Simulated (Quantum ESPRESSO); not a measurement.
# Band structure of WS₂ by PBEsol and PBEsol+U

Tungstenite (WS₂) (space group P6₃/mmc, No. 194), with a = 3.180 Å and c = 12.500 Å. The same cell and path were run with PBEsol and PBEsol+U in Quantum ESPRESSO. Each set has its zero at its own valence-band top.

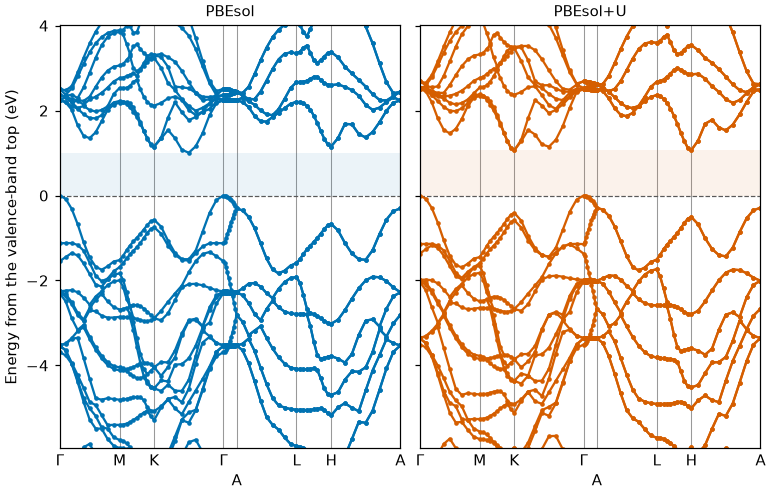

| functional | gap on the path (eV) | smallest vertical gap (eV) | valence top | conduction bottom |
| --- | --- | --- | --- | --- |
| PBEsol | 1.01 | 1.73 | Γ | between Γ and K (about 50 % of the way from Γ) |
| PBEsol+U | 1.06 | 1.47 | Γ | K and H |

PBEsol+U gives the widest gap on this path, 1.06 eV, and PBEsol the narrowest, 1.01 eV: 0.05 eV apart. The place of a band edge changes with the functional, as the table shows. No spin–orbit coupling is included, which for W changes the bands noticeably.

Unless a measurement is named, the values are calculated.

Measured cost of this study's runs, whether or not they are used above (Quantum ESPRESSO's pw.x, WS2, 6 atoms, cutoff 544.2 eV), all on 4 MPI ranks of Arm Neoverse N1, shared host:

| run | level | k-mesh | wall time |
| --- | --- | --- | --- |
| SCF | PBEsol | 12×12×2 | 47 s |
| bands at fixed density | PBEsol | – | 1.8 min |
| SCF | PBEsol+U | 12×12×2 | 68 s |
| bands at fixed density | PBEsol+U | – | 1.9 min |

Each time is that of one step. Some steps read the files of earlier runs, which need not all be listed here.

[This study's Quantum ESPRESSO runs used version 7.5.]
